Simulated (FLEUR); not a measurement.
**Cu: 5 runs along one coordinate**

System: Cu (Fm-3m, 1 atom in the cell).
Method: Kohn-Sham DFT of a periodic cell, PBEsol, all-electron, no spin polarisation (FLEUR MaX-R8.1 (later development tree)).

The 5 runs differ only in the geometry, by an even scaling of the cell at fixed fractional positions. The structure derives from an entry of the Crystallography Open Database.

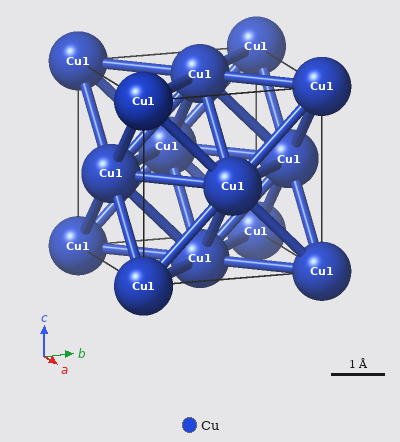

Figure 1. The structure of run 3 (ball-and-stick view of the cell 4 times as large as that of the calculation, set on its symmetry axes, seen slightly off an axis; atoms are numbered from 1 in the order of the input).

**Input of run 3**
```
<?xml version="1.0" encoding="UTF-8" standalone="no"?>
<fleurInput fleurInputVersion="0.39">
   <comment>
      Cu                                                                                                  
   </comment>
   <calculationSetup>
      <cutoffs Kmax="4.47" Gmax="13.9" GmaxXC="13.9" numbands="0"/>
      <scfLoop itmax="60" minDistance="0.00001" maxIterBroyd="15" imix="Anderson" alpha="0.05" precondParam="0.0" spinf="2.0" sdNocoIR="T"/>
      <coreElectrons ctail="T" frcor="F" kcrel="0" coretail_lmax="0"/>
      <xcFunctional name="PBEs" relativisticCorrections="F"/>
      <magnetism jspins="1"/>
      <soc l_soc="F" theta="0.0" phi="0.0" spav="F"/>
      <expertModes spex="0" secvar="F"/>
      <geometryOptimization l_f="F" forcealpha="1.0" forcemix="BFGS" epsdisp="0.00001" epsforce="0.00001"/>
      <ldaU l_linMix="F" mixParam="0.05" spinf="1.0"/>
   </calculationSetup>
   <cell>
      <bzIntegration valenceElectrons="19.0" mode="hist" fermiSmearingEnergy="0.00183747">
         <kPointListSelection listName="default-1"/>
         <!-- k-points included here -->
         <xi:include xmlns:xi="http://www.w3.org/2001/XInclude" href="kpts.xml"> </xi:include>
      </bzIntegration>
      <!-- symmetry operations included here -->
      <xi:include xmlns:xi="http://www.w3.org/2001/XInclude" href="sym.xml"> </xi:include>
      <bulkLattice scale="1.0000000000">
         <bravaisMatrix>
            <row-1>    0.0000000000000000     3.4156799702145002     3.4156799702145002</row-1>
            <row-2>    3.4156799702145002     0.0000000000000000     3.4156799702145002</row-2>
            <row-3>    3.4156799702145002     3.4156799702145002     0.0000000000000000</row-3>
         </bravaisMatrix>
      </bulkLattice>
   </cell>
   <atomSpecies>
      <species name="Copper (Cu)" element="Cu" atomicNumber="29">
         <mtSphere radius="2.19" gridPoints="741" logIncrement="0.017"/>
         <atomicCutoffs lmax="9" lnonsphr="7"/>
         <electronConfig flipSpins="F">
            <coreConfig>(1s1/2) (2s1/2) (2p1/2) (2p3/2)</coreConfig>
            <valenceConfig>(3s1/2) (3p1/2) (3p3/2) (4s1/2) (3d3/2) (3d5/2)</valenceConfig>
            <stateOccupation state="(4s1/2)" spinUp="0.500000" spinDown="0.500000"/>
         </electronConfig>
         <energyParameters s="4" p="4" d="3" f="4"/>
         <lo type="SCLO" l="0" n="3" eDeriv="0"/>
         <lo type="SCLO" l="1" n="3" eDeriv="0"/>
         <lo type="SCLO" l="1" n="3" eDeriv="1"/>
         <lo type="SCLO" l="2" n="3" eDeriv="2"/>
         <lo type="SCLO" l="3" n="4" eDeriv="2"/>
      </species>
   </atomSpecies>
   <atomGroups>
      <atomGroup species="Copper (Cu)">
         <relPos label="                   1">.0000000000 .0000000000 .0000000000</relPos>
         <force calculate="T" relaxXYZ="TTT"/>
      </atomGroup>
   </atomGroups>
   <output dos="F" band="F" slice="F">
      <checks vchk="F" cdinf="F"/>
      <bandDOS minEnergy="-.5*Htr" maxEnergy="0.5*Htr" sigma="0.015" storeEVData="T"/>
      <vacuumDOS vacdos="F" integ="F" star="F" nstars="0" locx1="0.0" locy1="0.0" locx2="0.0" locy2="0.0" nstm="0" tworkf="0.0"/>
      <unfoldingBand unfoldBand="F" supercellX="1" supercellY="1" supercellZ="1"/>
      <plotting iplot="0" polar="F">
         <plot TwoD="T" vec1="  1.0  0.0  0.0" vec2="  0.0  1.0  0.0" vec3="  0.0  0.0  1.0" zero="  0.0  0.0  0.0" file="plot"/>
      </plotting>
      <chargeDensitySlicing numkpt="0" minEigenval="0.0" maxEigenval="0.0" nnne="0" pallst="F"/>
      <specialOutput eonly="F"/>
      <moessbauerParams electricFieldGradient="T" isomerShift="T" coreHyperfine="T" valenceHyperfine="T"/>
      <magneticCircularDichroism mcd="F" energyLo="-10.0" energyUp="0.0"/>
   </output>
  <!-- We include the file relax.xml here to enable relaxations (see documentation) -->
  <xi:include xmlns:xi="http://www.w3.org/2001/XInclude" href="relax.xml"> <xi:fallback/> </xi:include>
</fleurInput>
```

Command:
```bash
inpgen -f crystal.txt -profile fastHighL; fleur_MPI
```

Lattice vectors (Å) and fractional positions of run 3:
```
   0.000000    1.807500    1.807500
   1.807500    0.000000    1.807500
   1.807500    1.807500    0.000000
Cu  0.000000  0.000000  0.000000
```

Run 2 has the same physical settings and fractional positions; its lattice vectors (Å) are:
```
   0.000000    1.783071    1.783071
   1.783071    0.000000    1.783071
   1.783071    1.783071    0.000000
```

**Results, with one run withheld**

```tsv
run	volume per atom (Å³)	free energy per atom, from the lowest run given (meV)
1	11.102	0.00
2	11.338	?
3	11.810	8.94
4	12.283	35.74
5	12.519	53.93
```

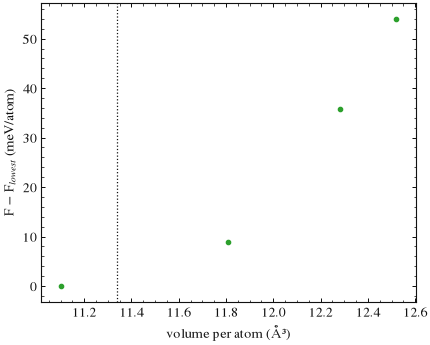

Figure 2. Free energy per atom of the runs given; the dotted line marks run 2.

Fit the runs given and predict run 2.

A quadratic polynomial in V^(−2/3) (the Birch–Murnaghan form), fitted to the 4 runs given, misses them by at most 0.08 meV per atom. With x = V^(−2/3) − 0.19177 Å⁻², it reads F = 13.294 − 4423.1 x + 3.2416e+05 x² (meV per atom). At run 2 it gives −1.73 meV per atom, and the run itself gives −1.96. The fit has its minimum at 11.299 Å³ per atom, where V d²F/dV² gives 161 GPa: the bulk modulus at this level, since symmetry fixes the shape and the positions.

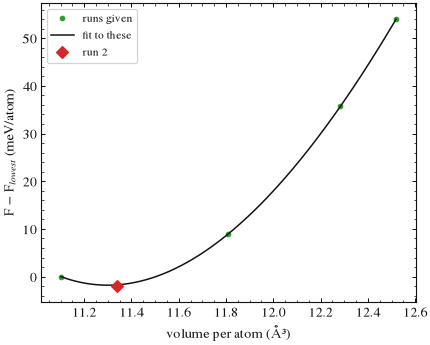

Figure 3. The fit and the withheld run.

**Output (run 2)**
```
Welcome to FLEUR        (www.flapw.de)
      MaX-Release 8.1          (www.max-centre.eu)

 ========== k-point set info ==========
 Selected k-point list: default-1
 k-point list type: mesh
 13 x 13 x 13
 Number of k points: 84

 ------------Calculation Setup---------------------------
 Number of MPI-tasks      :            1
 Number of PE/node        :            1
 Number of OMP-threads    :            1
 Most efficient MPI parallelization for:
           1           2           3           4           6           7          12          14          21          28          42          84
 Additional eigenvalue parallelization possible
 Number of basis functions:          160
 Approximate size of matrices (H+S) per k-point:         0.000 GB
 --------------------------------------------------------

 Iteration:     1   Distance:      39.85621566 me/bohr^3

 Iteration:     2   Distance:      29.61668800 me/bohr^3

 Iteration:     3   Distance:       8.37456010 me/bohr^3

 Iteration:     4   Distance:       4.45244280 me/bohr^3

 Iteration:     5   Distance:       1.30560737 me/bohr^3

 Iteration:     6   Distance:       1.43482447 me/bohr^3

 Iteration:     7   Distance:       0.37025155 me/bohr^3

 Iteration:     8   Distance:       0.04921852 me/bohr^3

 Iteration:     9   Distance:       0.01143343 me/bohr^3

 Iteration:    10   Distance:       0.00130587 me/bohr^3

 Iteration:    11   Distance:       0.00039060 me/bohr^3

 Iteration:    12   Distance:       0.00000876 me/bohr^3

 ********************************************************************
 Run finished successfully
 Stop message:
   all done
 ********************************************************************
```

Cost: 5 timed runs behind this (PBEsol equation of state) needed 13 to 18 s of wall time each (median 13 s), on one thread of Intel Xeon Platinum 8488C (Sapphire Rapids). The hosts were shared with other jobs.
